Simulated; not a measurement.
# Magnetic state of EuSi3Rh from several starts

Aim: find out whether EuSi3Rh carries moments, and which collinear order costs least.

Calculated with an electronic-structure code; LDA with U = 6 eV on Eu f; plane-wave spin-polarised DFT, collinear, default PAW files, self-consistent single point.

**1. Set-up**

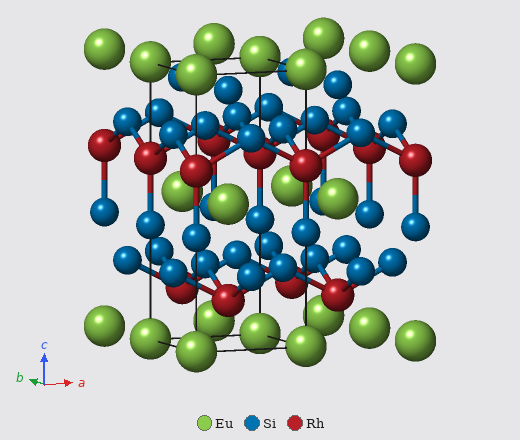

The starting structure, seen slightly off an axis (europium green, silicon blue, rhodium red). 2×2×1 cells are drawn. This picture shows the conventional cell, with its axes. Some periodic images of atoms are drawn too.

**2. Start 1: ferro +**

The first start has every moment pointing the same way.

input.yaml reads:

```yaml
crystal:
  lattice:
    - [-2.10541279, 2.10541279, 4.94247854]
    - [2.10541279, -2.10541279, 4.94247854]
    - [2.10541279, 2.10541279, -4.94247854]
  atoms:
    - { symbol: Eu, position: [0.00259522, 0.00259522, 0.0], spin: 7.0 }
    - { symbol: Si, position: [0.41406473, 0.41406473, 0.0] }
    - { symbol: Si, position: [0.26334815, 0.76334815, 0.5] }
    - { symbol: Si, position: [0.76334815, 0.26334815, 0.5] }
    - { symbol: Rh, position: [0.65464475, 0.65464475, 0.0] }
magnetization:
  spin_polarized: true
kpoints:
  mp_grid: { grid: [12, 12, 12] }
hamiltonian:
  xc: lda
  hubbard: { sites: [{ species: Eu, l: f, u_eff: 6.0 }] }
scf:
  occupations: { method: fermi_dirac, width: 0.05 }
  lower_state_search: "off"
checkpoint:
  write: ground.run
  compress: false
  write_wavefunctions: false
  write_every: 100000
```

Started as:

```
dft run input.yaml --threads 4 --pin off --max-ram 8192MiB --backend cpu --events-out ev --progress --plain --runs-dir out
```

Numbers of over 12 decimals in the logs are rounded to 6 here.

The program printed:

```text
Eu: projections on atomic orbitals take those of the free atom [Kr 4d10] 4f7 5s2 5p6 5d0 6s2, of charge +0.00 (hamiltonian.pseudopotentials.projection_atoms); the dataset's partial waves leave at most 1.0e-3 of an orbital's norm unspanned inside its sphere
Si: projections on atomic orbitals take those of the free atom [Ne] 3s2 3p2, of charge +0.00 (hamiltonian.pseudopotentials.projection_atoms); the dataset's partial waves leave at most 6.1e-8 of an orbital's norm unspanned inside its sphere
Rh: projections on atomic orbitals take those of the free atom [Ar 3d10] 4s2 4p6 4d8 5s1, of charge +0.00 (hamiltonian.pseudopotentials.projection_atoms); the dataset's partial waves leave at most 8.9e-6 of an orbital's norm unspanned inside its sphere
Engine: dft, x86_64-unknown-linux-gnu
Pseudopotentials: kind: paw
Pseudopotential: Eu, paw, valence charge 17, recommended cutoff 420 eV (normal), Eu.paw
Pseudopotential: Si, paw, valence charge 4, recommended cutoff 420 eV (normal), Si.paw
Pseudopotential: Rh, paw, valence charge 17, recommended cutoff 420 eV (normal), Rh.paw
Functional definition: SPW92
  exchange = slater_x
  correlation = pw_c
Crystal: 5 atoms, lattice volume = 87.635 Å³
Basis set: ecut = 420 eV, 1669 PW (Γ)
Bands: 32, of which v1, the nominal top of the filled ones, is band 23 counted from 1 (22 counted from 0)
Symmetry: 8 space group operations
Space group: I4mm (ITA 107), of the structure as read, at distance tolerance 4.4e-5 Å
Magnetic group: BNS 107.227 (UNI 887), of the structure as read, at distance tolerance 4.4e-5 Å
k-points: 163 of 1728 (time reversal used)
Non-local potential: Eu, projectors of the file, l = 0: 3, l = 1: 2, l = 2: 2, l = 3: 3
Non-local potential: Si, projectors of the file, l = 0: 2, l = 1: 2, l = 2: 2
Non-local potential: Rh, projectors of the file, l = 0: 3, l = 1: 2, l = 2: 2, l = 3: 1
PAW form: soft (Blöchl's): semilocal exchange-correlation on the pseudo side does not see the compensation charge
PAW frozen core: Eu, regenerated for the run's functional, and the local potential with it (the file was generated under x = pbe(κ = 0.804, μ = 0.219515), c = pbe(β = 0.066725))
PAW frozen core: Si, regenerated for the run's functional, and the local potential with it (the file was generated under x = pbe(κ = 0.804, μ = 0.219515), c = pbe(β = 0.066725))
PAW frozen core: Rh, regenerated for the run's functional, and the local potential with it (the file was generated under x = pbe(κ = 0.804, μ = 0.219515), c = pbe(β = 0.066725))
PAW one-centre angular grid: Eu, 590 points (default); XC on 64 Gauss nodes
PAW one-centre angular grid: Si, 110 points (default); XC on 64 Gauss nodes
PAW one-centre angular grid: Rh, 590 points (default); XC on 64 Gauss nodes
Initial density: superposition of atomic densities (chi_scale 0.1, normalization cell)
Starting moments: Σ|m| = 7 μB on 1 of 5 sites
Initial wavefunctions: pseudopotential atomic-orbital guess
Functional: x = slater, c = lda
SCF iter   1: F=—  HF=-16672.985412 eV  |F-HF|=—  |Δ(HF+E_count)|=         —  Δρ=2.19e-1 (↑2.19e-1 ↓1.69e-1)  dr2=8.29e0  dr2_m=2.91e1  M=7.216 μB ∫|m|=7.434 μB  β_m=1.00  ethr=3.10e-3  ⟨swp⟩=6.5  Hψ=45252  notcnv=0
preconditioner: auto → Kerker (q_TF=auto, 2.450 Å⁻¹)  [metal: Δε(μ)=0.004 eV  Ē_g=10.028 eV  σ=0.050 eV  W_gap=0.02  n_scr=22 (ndim 8)  ℏωp=23.8 eV  f_vac=0.000  D(μ)=1.92/eV (n_scr^D=10)]
spin=Collinear: Kerker preconditioning applied to the charge; magnetization (m = ρ↑ − ρ↓) channel mixes plain (no charge-response kernel on spin).
SCF iter   2: F=—  HF=-16665.441878 eV  |F-HF|=—  |Δ(HF+E_count)|=    7.54e0  Δρ=3.55e-2 (↑3.55e-2 ↓1.90e-2)  dr2=9.39e-1  dr2_m=4.19e-1  M=7.025 μB ∫|m|=7.247 μB  β_m=1.00  ethr=3.10e-3  ⟨swp⟩=3.3  Hψ=26325  notcnv=0  defer=769
SCF iter   3: F=—  HF=-16668.380448 eV  |F-HF|=—  |Δ(HF+E_count)|=    2.94e0  Δρ=1.32e-2 (↑1.32e-2 ↓8.90e-3)  dr2=3.96e-1  dr2_m=1.51e-2  M=6.979 μB ∫|m|=7.172 μB  β_m=1.00  ethr=2.04e-3  ⟨swp⟩=3.1  Hψ=17063  notcnv=0  defer=796
SCF iter   4: F=—  HF=-16670.925905 eV  |F-HF|=—  |Δ(HF+E_count)|=    2.55e0  Δρ=1.41e-2 (↑1.41e-2 ↓2.57e-3)  dr2=1.14e-1  dr2_m=4.92e-2  M=6.902 μB ∫|m|=7.085 μB  β_m=0.30  ethr=8.60e-4  ⟨swp⟩=4.2  Hψ=21123  notcnv=0  defer=780
SCF iter   5: F=—  HF=-16672.637269 eV  |F-HF|=—  |Δ(HF+E_count)|=    1.71e0  Δρ=4.79e-3 (↑4.79e-3 ↓3.65e-3)  dr2=7.14e-3  dr2_m=1.28e-2  M=6.937 μB ∫|m|=7.114 μB  β_m=1.00  ethr=2.48e-4  ⟨swp⟩=2.8  Hψ=19249  notcnv=0  defer=683
SCF iter   6: F=—  HF=-16673.282220 eV  |F-HF|=—  |Δ(HF+E_count)|=   6.45e-1  Δρ=1.50e-3 (↑1.50e-3 ↓1.39e-3)  dr2=2.74e-3  dr2_m=6.69e-4  M=6.940 μB ∫|m|=7.113 μB  β_m=1.00  ethr=1.55e-5  ⟨swp⟩=2.5  Hψ=18683  notcnv=0  defer=680
SCF iter   7: F=—  HF=-16673.524869 eV  |F-HF|=—  |Δ(HF+E_count)|=   2.43e-1  Δρ=1.31e-3 (↑1.31e-3 ↓5.24e-4)  dr2=8.24e-4  dr2_m=6.13e-4  M=6.935 μB ∫|m|=7.108 μB  β_m=0.30  ethr=5.95e-6  ⟨swp⟩=2.5  Hψ=20124  notcnv=0  defer=659
SCF iter   8: F=—  HF=-16673.627362 eV  |F-HF|=—  |Δ(HF+E_count)|=   1.02e-1  Δρ=9.42e-4 (↑9.42e-4 ↓6.72e-4)  dr2=1.70e-4  dr2_m=4.92e-4  M=6.937 μB ∫|m|=7.108 μB  β_m=0.30  ethr=1.79e-6  ⟨swp⟩=2.0  Hψ=17338  notcnv=0  defer=654
SCF iter   9: F=—  HF=-16673.678213 eV  |F-HF|=—  |Δ(HF+E_count)|=   5.09e-2  Δρ=1.46e-3 (↑1.46e-3 ↓6.70e-4)  dr2=6.60e-4  dr2_m=8.83e-4  M=6.934 μB ∫|m|=7.104 μB  β_m=0.30  ethr=3.70e-7  ⟨swp⟩=2.7  Hψ=19943  notcnv=0  defer=650
SCF iter  10: F=—  HF=-16673.703347 eV  |F-HF|=—  |Δ(HF+E_count)|=   2.51e-2  Δρ=6.76e-4 (↑6.76e-4 ↓6.08e-4)  dr2=1.26e-5  dr2_m=3.29e-4  M=6.938 μB ∫|m|=7.106 μB  β_m=0.30  ethr=3.70e-7  ⟨swp⟩=2.4  Hψ=16217  notcnv=0  defer=643
SCF iter  11: F=—  HF=-16673.716290 eV  |F-HF|=—  |Δ(HF+E_count)|=   1.29e-2  Δρ=5.65e-4 (↑3.54e-4 ↓5.65e-4)  dr2=1.34e-4  dr2_m=1.43e-4  M=6.940 μB ∫|m|=7.108 μB  β_m=1.00  ethr=2.73e-8  ⟨swp⟩=3.3  Hψ=23437  notcnv=0  defer=643
SCF iter  12: F=—  HF=-16673.723595 eV  |F-HF|=—  |Δ(HF+E_count)|=   7.31e-3  Δρ=3.00e-4 (↑3.00e-4 ↓1.67e-4)  dr2=1.46e-4  dr2_m=1.13e-5  M=6.941 μB ∫|m|=7.108 μB  β_m=0.30  ethr=2.73e-8  ⟨swp⟩=3.0  Hψ=17096  notcnv=0  defer=642
Mixer restart at iter 12: flushing history
spin-set hold released at iteration 12 (settled: charge residual and site-moment steps within their bounds): the magnetisation degrees of freedom join the quasi-Newton model from the next iteration; the mixer history was flushed
SCF iter  13: F=—  HF=-16673.726427 eV  |F-HF|=—  |Δ(HF+E_count)|=   2.83e-3  Δρ=1.69e-4 (↑9.13e-5 ↓1.69e-4)  dr2=1.75e-5  dr2_m=1.09e-5  M=6.940 μB ∫|m|=7.107 μB  β_m=0.59  ethr=2.73e-8  ⟨swp⟩=2.5  Hψ=16515  notcnv=0  defer=642
SCF iter  14: F=—  HF=-16673.729315 eV  |F-HF|=—  |Δ(HF+E_count)|=   2.89e-3  Δρ=2.38e-4 (↑2.38e-4 ↓1.13e-4)  dr2=9.28e-5  dr2_m=6.12e-6  M=6.941 μB ∫|m|=7.107 μB  β_m=0.51  ethr=2.73e-8  ⟨swp⟩=3.0  Hψ=17211  notcnv=0  defer=642
SCF iter  15: F=—  HF=-16673.729310 eV  |F-HF|=—  |Δ(HF+E_count)|=   5.51e-6  Δρ=1.22e-4 (↑1.22e-4 ↓6.45e-5)  dr2=2.32e-6  dr2_m=6.88e-6  M=6.939 μB ∫|m|=7.106 μB  β_m=0.75  ethr=2.73e-8  ⟨swp⟩=2.0  Hψ=16124  notcnv=0  defer=638
SCF iter  16: F=—  HF=-16673.729311 eV  |F-HF|=—  |Δ(HF+E_count)|=   1.59e-6  Δρ=4.69e-5 (↑4.69e-5 ↓1.50e-5)  dr2=7.69e-7  dr2_m=7.51e-7  M=6.939 μB ∫|m|=7.106 μB  β_m=0.88  ethr=5.03e-9  ⟨swp⟩=2.0  Hψ=14162  notcnv=0  defer=634
SCF iter  17: F=—  HF=-16673.729311 eV  |F-HF|=—  |Δ(HF+E_count)|=   1.97e-8  Δρ=8.90e-6 (↑8.90e-6 ↓8.15e-6)  dr2=3.55e-7  dr2_m=2.03e-9  M=6.939 μB ∫|m|=7.106 μB  β_m=0.66  ethr=1.67e-9  ⟨swp⟩=2.3  Hψ=14436  notcnv=0  defer=634
SCF iter  18: F=-16673.729311 eV  HF=-16673.729311 eV  |F-HF|=4.91e-10  |Δ(HF+E_count)|=   4.78e-8  Δρ=1.27e-6 (↑9.03e-7 ↓1.27e-6)  dr2=2.00e-9  dr2_m=6.29e-10  M=6.939 μB ∫|m|=7.106 μB  ethr=2.17e-10  ⟨swp⟩=10.3  Hψ=45093  notcnv=0
SCF 1 converged in 18 iterations: F = -16673.729311 eV  dr2 = 2.00e-9
  greatest PAW one-centre occupation: 1.000 electrons in one spin orbital (limit 2), on the Eu atom at site 0 (counted from 0), in its partial waves of l = 0
SCF converged after 18 iterations
Magnetization: 6.9394 μB (26.4697 up, 19.5303 down)
Absolute magnetization: 7.1061 μB (∫|ρ↑−ρ↓|, with the PAW one-centre terms)
Spin contamination: 0.0851 ħ² per cell (⟨S²⟩ above its minimum at these occupations)
Per-site moments (μB) at R_I (Å): [(6.828532, 1.280170), (-0.011830, 0.980976), (-0.013803, 0.975052), (-0.013803, 0.975052), (-0.020011, 0.975052)]
Free energy (F): -16673.729311 eV
Harris-Foulkes:  -16673.729311 eV  (|F-HF|=4.91e-10)
Internal energy: -16673.715867 eV  (E = F + TS)
E sigma→0 (E₀):  -16673.722589 eV
Entropy (-TS):   -0.013444 eV (-2.689 meV/atom)
Fermi energy:    12.475243 eV
--- Per-component energies (eV) ---
  E_band       = -150.647364
  E_kinetic    = 1056.068983
  E_local      = -4615.087362  (includes V_loc(G=0)·N_el)
  E_nonlocal   = 919.534802
  E_hartree    = 1824.280703
  E_xc         = -565.889041
  E_vxc        = -628.793227  (∫ρ·V_xc dr)
  E_hubbard    = 0.308538  (on-site DFT+U / exact-exchange correction)
  E_vhub       = -20.176373  (the Hubbard potential's part of the band-sum identity)
  E_paw        = -11111.310059  (= ΣΔE_a)
  E_vpaw       = -510.759554  (= ΣTr[D̂ρ^β])
  E_aug_tail   = 0.000802  (compensation charges beyond the density's cutoff)
  E_ewald      = -4183.633595
  E_core_change = 2.010363  (= ΣΔE_core)
  E_smearing   = -0.013444  (= −TS)
  E_closure    = 0.000000  (closes the sum)
  Σ components = -16673.729311   (vs F -16673.729311, Δ=0.00e0)
Occupation matrices written to <dir>
```

Wall time 62 s (4 threads of Intel Xeon at 2.70GHz, shared host); peak memory 1.1 GiB; 3.5 min of CPU time.

In the SCF lines HF is the Harris–Foulkes energy and dr2 the Hartree energy of the density residual, in eV; the loop may stop once dr2 is under the threshold and the program's other checks hold. Hψ counts applications of the Hamiltonian.

Site moment by atom:

```
atom  site moment (μB)
 Eu1              6.83
 Si2             -0.01
 Si3             -0.01
 Si4             -0.01
 Rh5             -0.02
```

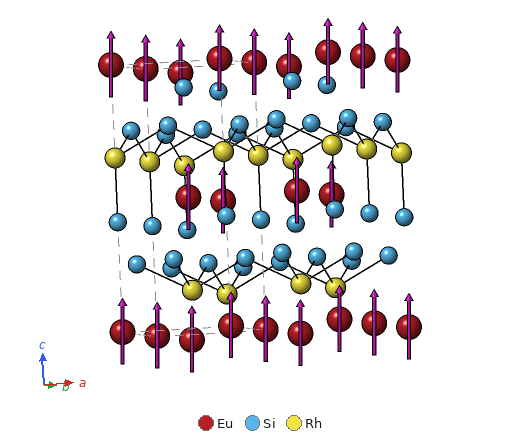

Site moment as arrows, the longest 6.83 μB. Up and down stand for the sign. Arrows give size and sign along the axis of quantisation, drawn up and down the page. 2×2×1 conventional cells are drawn. Some periodic images of atoms are drawn too.

The run ends ferromagnetic, with moments up to 6.83 μB.

**3. Order 2, typed as antiferro q=(0,0,1/2) +−**

Wavevectors q are in fractions of the reciprocal vectors of the first cell as typed.

Opposed moments come next; the k mesh has the same density, so that energies compare.

The cell is doubled to 10 atoms to hold this order.

input.yaml, the sections that differ from step 2:

```yaml
crystal:
  lattice:
    - [-2.10541279, 2.10541279, 4.94247854]
    - [2.10541279, -2.10541279, 4.94247854]
    - [4.21082558, 4.21082558, -9.88495708]
  atoms:
    - { symbol: Eu, position: [0.00259522, 0.00259522, 0.0], spin: 7.0 }
    - { symbol: Eu, position: [0.00259522, 0.00259522, 0.5], spin: -7.0 }
    - { symbol: Si, position: [0.41406473, 0.41406473, 0.0] }
    - { symbol: Si, position: [0.41406473, 0.41406473, 0.5] }
    - { symbol: Si, position: [0.26334815, 0.76334815, 0.25] }
    - { symbol: Si, position: [0.26334815, 0.76334815, 0.75] }
    - { symbol: Si, position: [0.76334815, 0.26334815, 0.25] }
    - { symbol: Si, position: [0.76334815, 0.26334815, 0.75] }
    - { symbol: Rh, position: [0.65464475, 0.65464475, 0.0] }
    - { symbol: Rh, position: [0.65464475, 0.65464475, 0.5] }
kpoints:
  mp_grid: { grid: [12, 12, 6] }
# magnetization, hamiltonian, scf, checkpoint: as in step 2
```

The program printed:

```text
[...]
Crystal: 10 atoms, lattice volume = 175.271 Å³
Basis set: ecut = 420 eV, 3407 PW (Γ)
Bands: 64, of which v1, the nominal top of the filled ones, is band 46 counted from 1 (45 counted from 0)
Symmetry: 4 space group operations
[...]
k-points: 154 of 864 (time reversal used)
[...]
Starting moments: Σ|m| = 14 μB on 2 of 10 sites
Starting magnetic order: antiferromagnet; a translation exchanges its spin sublattices: spin-degenerate at every k-point
[...]
SCF iter   1: F=—  HF=-33346.102517 eV  |F-HF|=—  |Δ(HF+E_count)|=         —  Δρ=1.96e-1 (↑1.96e-1 ↓1.96e-1)  dr2=1.67e1  dr2_m=5.83e1  M=0.000 μB ∫|m|=14.860 μB  β_m=1.00  ethr=3.10e-3  ⟨swp⟩=6.4  Hψ=42025  notcnv=0  defer=117
[...]
SCF iter   7: F=—  HF=-33347.046610 eV  |F-HF|=—  |Δ(HF+E_count)|=   4.80e-1  Δρ=1.37e-3 (↑1.37e-3 ↓1.37e-3)  dr2=1.09e-3  dr2_m=2.77e-3  M=0.000 μB ∫|m|=14.222 μB  β_m=0.30  ethr=5.95e-6  ⟨swp⟩=2.0  Hψ=16907  notcnv=0  defer=1400
[...]
spin-set hold released at iteration 7 (site moments contracting): the magnetisation degrees of freedom join the quasi-Newton model from the next iteration; the mixer history was flushed
SCF iter   8: F=—  HF=-33347.252502 eV  |F-HF|=—  |Δ(HF+E_count)|=   2.06e-1  Δρ=1.14e-3 (↑1.14e-3 ↓1.14e-3)  dr2=1.85e-4  dr2_m=2.02e-3  M=0.000 μB ∫|m|=14.223 μB  β_m=0.65  ethr=1.18e-6  ⟨swp⟩=3.0  Hψ=14769  notcnv=0  defer=1400
[...]
SCF iter  14: F=-33347.460003 eV  HF=-33347.460003 eV  |F-HF|=1.06e-8  |Δ(HF+E_count)|=   3.26e-8  Δρ=1.32e-6 (↑1.32e-6 ↓1.32e-6)  dr2=2.00e-8  dr2_m=3.18e-10  M=0.000 μB ∫|m|=14.220 μB  ethr=1.09e-10  ⟨swp⟩=3.6  Hψ=24320  notcnv=0
SCF 1 converged in 14 iterations: F = -33347.460003 eV  dr2 = 2.00e-8
[...]
SCF converged after 14 iterations
Magnetization: 0.0000 μB (46.0000 up, 46.0000 down)
Absolute magnetization: 14.2197 μB (∫|ρ↑−ρ↓|, with the PAW one-centre terms)
[...]
Per-site moments (μB) at R_I (Å): [(6.836732, 1.280170), (-6.836732, 1.280170), (0.00228015, 0.980976), (-0.00228015, 0.980976), (-1.5460179894212122e-16, 0.975052), (-7.897269911104535e-18, 0.975052), (-2.5503237626133425e-16, 0.975052), (3.534760512735342e-17, 0.975052), (-0.00961596, 0.975052), (0.00961596, 0.975052)]
Free energy (F): -33347.460003 eV
[...]
Internal energy: -33347.432632 eV  (E = F + TS)
E sigma→0 (E₀):  -33347.446317 eV
Entropy (-TS):   -0.027371 eV (-2.737 meV/atom)
Fermi energy:    12.477567 eV
[...]
Occupation matrices written to <dir>
```

Wall time 69 s (4 threads); peak memory 2.6 GiB.

Site moment by atom:

```
atom  site moment (μB)
 Eu1              6.84
 Eu2             -6.84
 Si3              0.00
 Si4              0.00
 Si5              0.00
 Si6              0.00
 Si7              0.00
 Si8              0.00
 Rh9             -0.01
Rh10              0.01
```

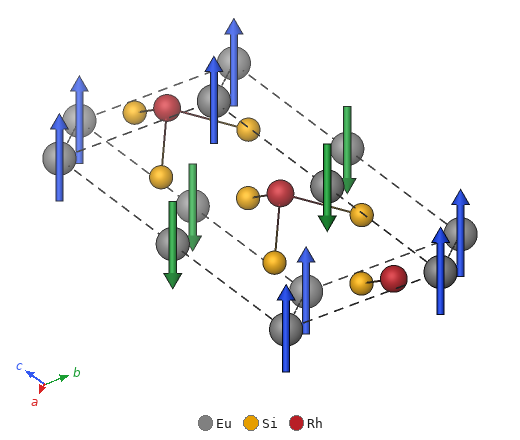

Site moment as arrows, the longest 6.84 μB. Up and down stand for the sign. Arrows give size and sign along the axis of quantisation, drawn up and down the page. The two directions have two colours. Some periodic images of atoms are drawn too.

The run ends antiferromagnetic, with moments up to 6.84 μB, 0.138 meV an atom below the first run in free energy.

(Continued in part 2 of 2.)

[Logs and program files are shortened in this print: banners, set-up blocks, solver, clock and traceback lines can be left out without a mark of their own.]

[Logs are printed without paths, hosts, clocks, repeated set-up lines and the standing remarks that a program may print on its own settings, such as how far it seeks lower states.]

[Hosts, paths, dates, database ids (printed as entryN), source tags and the programs' standing remarks are cut or masked in the printed files.]

[Where a cell is said to come from a database of computed structures, the database is the Materials Project.]
